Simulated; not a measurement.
**Hg: single-point calculation**

Hg (2 atoms in the cell), computed with DFT PBEsol+D3(BJ), scalar-relativistic, plane waves, PAW, no spin polarisation.

The structure derives from a Materials Project entry.

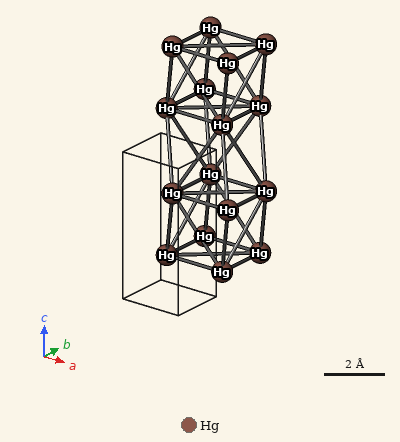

Figure 1. The structure (ball-and-stick view of the cell of the calculation, repeated 2 × 2 × 2, seen slightly off an axis). Near neighbours in the crystal (not all of them lie inside the picture): Hg has 12 Hg at 3.12 to 3.15 Å.

Input:
```yaml
crystal:
  lattice:
    - [3.1540667384, 0.0, 0.0]
    - [-1.5770333692, 2.7315019207, 0.0]
    - [0.0, 0.0, 5.0554047156]
  atoms:
    - { symbol: Hg, position: [0.6666666667, 0.3333333333, 0.75] }
    - { symbol: Hg, position: [0.3333333333, 0.6666666667, 0.25] }
basis:
  ecutwfc: 420
kpoints:
  mp_grid: { grid: [18, 18, 10] }
hamiltonian:
  xc: pbesol
  dispersion: d3bj
scf:
  occupations: { method: gaussian, width: 0.15 }
output:
  forces: true
  stress: true
  eigenvalues: true
  write_density: true
  write_potential: true
  elf: true
  volumetric_format: npy
```

Machine: 1 thread of AMD EPYC (Zen 5), 32 GiB of memory available, shared host.

Command:
```bash
dft run input.yaml --threads 1 --pin off --max-ram 2048MiB --backend cpu --events-out ev --progress --plain --runs-dir out
```

Log:
```
Engine: dft, x86_64-unknown-linux-gnu
Pseudopotentials: kind: paw
Pseudopotential: Hg, paw, valence charge 20, recommended cutoff 420 eV (normal), Hg.paw
Functional definition: PBEsol
  exchange = pbesol_x
  correlation = pbesol_c
Crystal: 2 atoms, lattice volume = 43.554 Å³
Basis set: ecut = 420 eV, 845 PW (Γ), exchange–correlation on 48×48×72 points (8 copies of the dense FFT grid, shifted against one another)
Bands: 24, of which v1, the nominal top of the filled ones, is band 20 counted from 1 (19 counted from 0)
Symmetry: 24 space group operations
Space group: P63/mmc (ITA 194), of the structure as read, at distance tolerance 3.5e-5 Å
k-points: 222 of 3240
Non-local potential: Hg, projectors of the file, l = 0: 3, l = 1: 2, l = 2: 2, l = 3: 1
PAW form: soft (Blöchl's): semilocal exchange-correlation on the pseudo side does not see the compensation charge
PAW frozen core: Hg, regenerated for the run's functional, and the local potential with it (the file was generated under x = pbe(κ = 0.804, μ = 0.2195149727645171), c = pbe(β = 0.06672455060314922))
PAW one-centre angular grid: Hg, 590 points (default); XC on 64 Gauss nodes
Initial density: superposition of atomic densities (neutral atoms: chi_scale 0, normalization atom), corrected by the library's trained network
Initial wavefunctions: pseudopotential atomic-orbital guess
Functional: x = pbesol(κ = 0.804, μ = 0.12345679012345678), c = pbesol(β = 0.046)
SCF iter   1: F=—  HF=-27336.866437 eV  |F-HF|=—  |Δ(HF+E_count)|=         —  Δρ=3.73e-3  dr2=4.61e-3  ethr=1.77e-3  ⟨swp⟩=4.9  Hψ=19799  notcnv=0
preconditioner: auto → Kerker (q_TF=auto, 2.690 Å⁻¹)  [metal: Δε(μ)=0.031 eV  Ē_g=11.902 eV  σ=0.150 eV  W_gap=0.12  n_scr=22 (ndim 8)  ℏωp=27.6 eV  f_vac=0.000  D(μ)=0.77/eV (n_scr^D=2)]
SCF iter   2: F=—  HF=-27336.866199 eV  |F-HF|=—  |Δ(HF+E_count)|=   2.38e-4  Δρ=1.64e-3  dr2=6.75e-4  ethr=1.15e-5  ⟨swp⟩=2.2  Hψ=9495  notcnv=0
SCF iter   3: F=—  HF=-27336.866032 eV  |F-HF|=—  |Δ(HF+E_count)|=   1.67e-4  Δρ=4.58e-4  dr2=2.91e-5  ethr=1.69e-6  ⟨swp⟩=2.0  Hψ=7885  notcnv=0
SCF iter   4: F=—  HF=-27336.866046 eV  |F-HF|=—  |Δ(HF+E_count)|=   1.45e-5  Δρ=4.85e-5  dr2=9.36e-7  ethr=7.27e-8  ⟨swp⟩=2.6  Hψ=9298  notcnv=0
SCF iter   5: F=—  HF=-27336.866046 eV  |F-HF|=—  |Δ(HF+E_count)|=   6.28e-8  Δρ=1.86e-5  dr2=1.64e-7  ethr=2.34e-9  ⟨swp⟩=2.1  Hψ=8069  notcnv=0
SCF iter   6: F=-27336.866046 eV  HF=-27336.866046 eV  |F-HF|=3.34e-9  |Δ(HF+E_count)|=   2.96e-8  Δρ=4.47e-6  dr2=1.04e-8  ethr=2.50e-10  ⟨swp⟩=7.0  Hψ=28497  notcnv=0
SCF 1 converged in 6 iterations: F = -27336.866046 eV  dr2 = 1.04e-8
  greatest PAW one-centre occupation: 1.000 electrons in one spin orbital (limit 2), on the Hg atom at site 1 (counted from 0), in its partial waves of l = 0
```

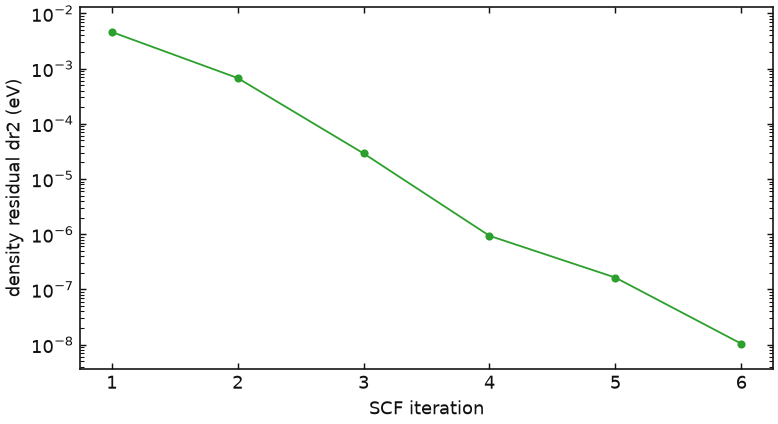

Figure 2. Convergence of the self-consistent field: density residual dr2 against the SCF iteration. The residual falls at every step.

```
SCF converged after 6 iterations
Free energy (F): -27336.866046 eV
Harris-Foulkes:  -27336.866046 eV  (|F-HF|=3.34e-9)
Internal energy: -27336.857456 eV  (E = F + TS)
E sigma→0 (E₀):  -27336.861751 eV
Entropy (-TS):   -0.008590 eV (-4.295 meV/atom)
Fermi energy:    16.285366 eV
--- Per-component energies (eV) ---
  E_band       = -720.085928
  E_kinetic    = 1210.173438
  E_local      = -4733.874141  (includes V_loc(G=0)·N_el)
  E_nonlocal   = 151.919310
  E_hartree    = 2032.800050
  E_xc         = -439.221196
  E_vxc        = -525.142790  (∫ρ·V_xc dr)
  E_paw        = -19601.631177  (= ΣΔE_a)
  E_vpaw       = -888.758572  (= ΣTr[D̂ρ^β])
  E_aug_tail   = 0.001788  (compensation charges beyond the density's cutoff)
  E_ewald      = -5956.763312
  E_disp       = -0.919518  (pairwise vdW)
  E_core_change = 0.657303  (= ΣΔE_core)
  E_smearing   = -0.008590  (= −TS)
  E_closure    = -0.000000  (closes the sum)
  Σ components = -27336.866046   (vs F -27336.866046, Δ=0.00e0)
--- Forces (eV/Å), atoms counted from 1 ---
  atom   1  Hg    -0.00000000    -0.00000000     0.00000000
  atom   2  Hg     0.00000000     0.00000000     0.00000000
  max |Σ_I F_I| component: 0.00e0 eV/Å
--- Stress (GPa, compression-positive) ---
        0.227505       0.000000       0.000000
        0.000000       0.227505       0.000000
        0.000000       0.000000      -0.085836
  P = ⅓ Tr σ = 0.1231 GPa (1.231 kbar)
--- Band table (eV; the first three rows and the last of 222) ---
  k-point 0: bands = ["-98.6448", "-98.6428", "-47.0643", "-47.0168", "-47.0168", "-47.0086", "-47.0072", "-47.0072", "6.5601", "7.8911", "9.1318", "9.1609", "9.1609", "9.3351", "9.3351", "9.5244", "9.5244", "10.3754", "10.3754", "14.4085", "15.1396", "28.8020", "29.1670", "29.1670"]
  k-point 1: bands = ["-98.6448", "-98.6429", "-47.0630", "-47.0166", "-47.0166", "-47.0100", "-47.0074", "-47.0074", "6.6319", "7.9038", "9.1197", "9.1357", "9.1357", "9.3176", "9.3176", "9.5754", "9.5754", "10.3690", "10.3690", "13.3072", "16.3733", "28.7284", "29.1981", "29.1981"]
  k-point 2: bands = ["-98.6446", "-98.6430", "-47.0590", "-47.0159", "-47.0159", "-47.0140", "-47.0081", "-47.0081", "6.8423", "7.9371", "9.0908", "9.0921", "9.0921", "9.2706", "9.2706", "9.6939", "9.6939", "10.3462", "10.3462", "12.0518", "18.0275", "28.4798", "29.2979", "29.2979"]
  k-point 221: bands = ["-98.6426", "-98.6426", "-47.0511", "-47.0511", "-47.0377", "-47.0377", "-47.0190", "-47.0190", "8.4698", "8.4698", "8.9854", "8.9854", "9.3590", "9.3590", "9.6647", "9.6647", "10.3975", "10.3975", "16.2782", "16.2782", "17.6496", "17.6496", "19.1667", "19.1667"]
```

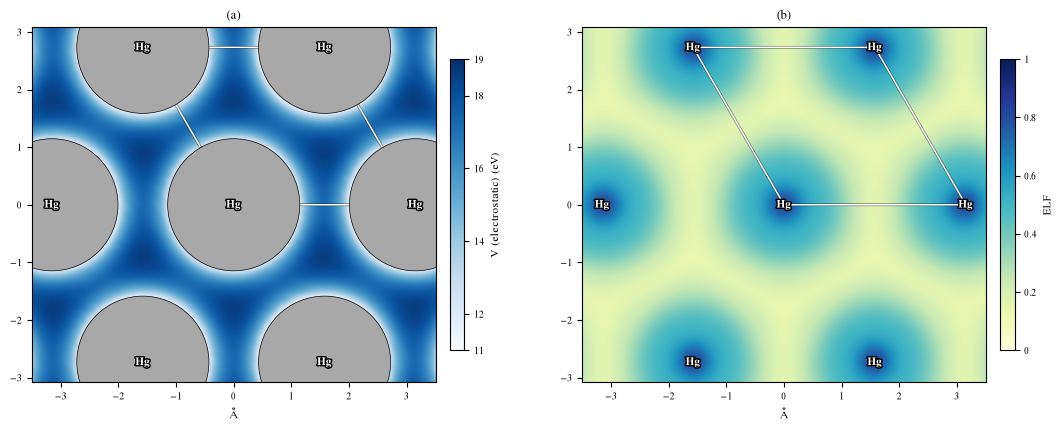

Figure 3. (a) electrostatic potential (local pseudopotential plus Hartree) felt by an electron; (b) ELF on the (001) plane of the conventional cell. Grey discs, where drawn, cover atomic cores. The plane passes through Hg nuclei. The strong features right at Hg lie inside the PAW spheres (semicore, d or f shells) and say nothing about bonding. Outside the cores the potential energy rises away from the atoms and is highest about 1.8 Å from the nearest atoms; outside the discs it spans about 7 eV, and its zero is arbitrary. The fields are those of the smooth PAW valence density.

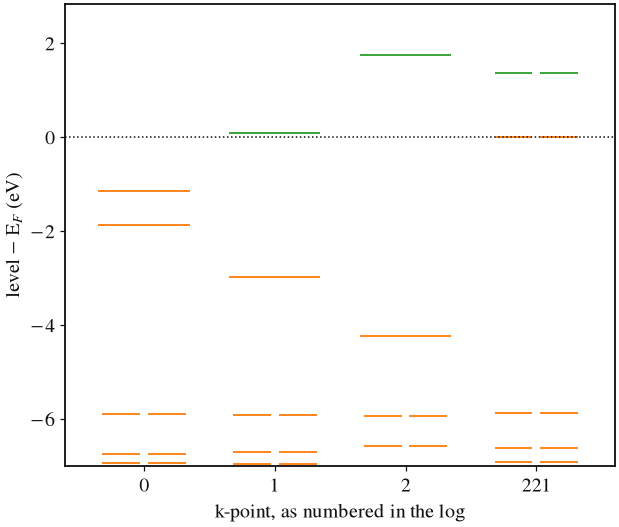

Figure 4. Kohn–Sham levels near the Fermi level (dotted) at the few k-points that the log prints; levels within 0.02 eV of each other stand side by side. The system is metallic on the full mesh.

Results in brief:

```tsv
quantity	value
outcome	converged
space group (tolerance 0.01 Å)	P6₃/mmc (194)
electrons treated	40
free energy	−27336.8660 eV
Fermi energy	16.285 eV
gap on the k-point mesh	none (metallic)
pressure	0.12 GPa
largest force (length of the vector)	under 0.001 eV/Å
wall time	3.9 s
peak memory	0.49 GiB
```

Remarks:

Spin–orbit coupling is left out, which matters for Hg.
